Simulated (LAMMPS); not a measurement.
System: Fe, space group Fmmm (No. 69).

Structure:
```
Fe
1.0
     0.00000    1.94174    1.96511
     1.49844    0.00000    1.96511
     1.49844    1.94174    0.00000
Fe
1
Direct
  0.00000 0.00000 0.00000
```

Calculation (LAMMPS 22 Jul 2025 update 4): interatomic potential or force field; energies at scaled volumes of the given cell, shape and fractions fixed unless a setting frees them, counted from the fit's minimum, third-order Birch-Murnaghan fit.

- method: Finnis-Sinclair EAM
- potentials: AlFe_mm.eam.fs

Predict the energy and pressure against volume. The volume takes the values 10.75, 10.98, 11.21, 11.44, 11.66, 11.89, 12.12 Å³/atom.

A third-order Birch–Murnaghan fit gives V0 = 11.56 Å³/atom, B0 = 174 GPa and B′ = 3.4. The energy is 34.16 meV/atom at volume 10.75 Å³/atom and 13.94 meV/atom at 12.12 Å³/atom; the lowest computed point is at volume 11.66 Å³/atom (0.52 meV/atom), and no other minimum shows. The pressure falls from 14.22 GPa at volume 10.75 Å³/atom to −7.57 GPa at 12.12 Å³/atom, and changes sign near 11.56 Å³/atom.

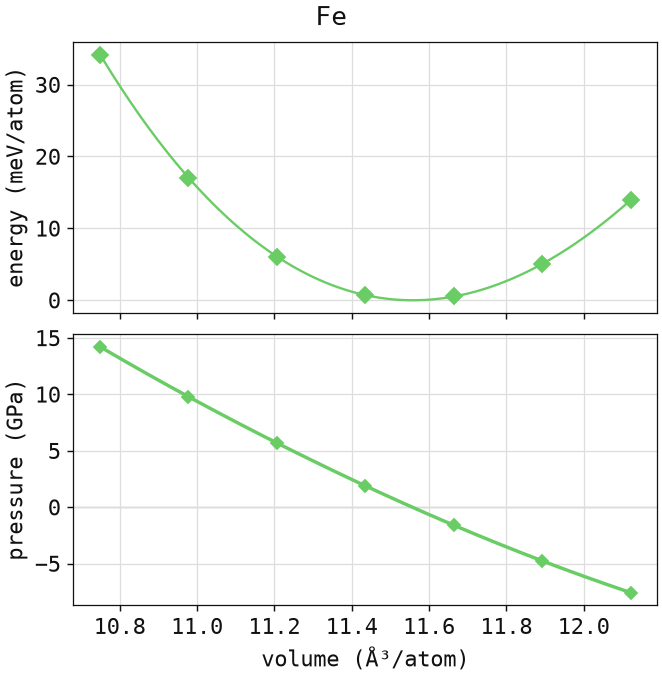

Keep in mind: shape and atomic fractions are frozen while scaling, which makes layered, chain and framework solids too stiff.

Time and hardware: the LAMMPS run behind this needed 0.14 s of wall time on one thread of Arm Neoverse V1. The command was `lmp -in in.lammps -log none -nocite`. The host was shared, so the time is rough.
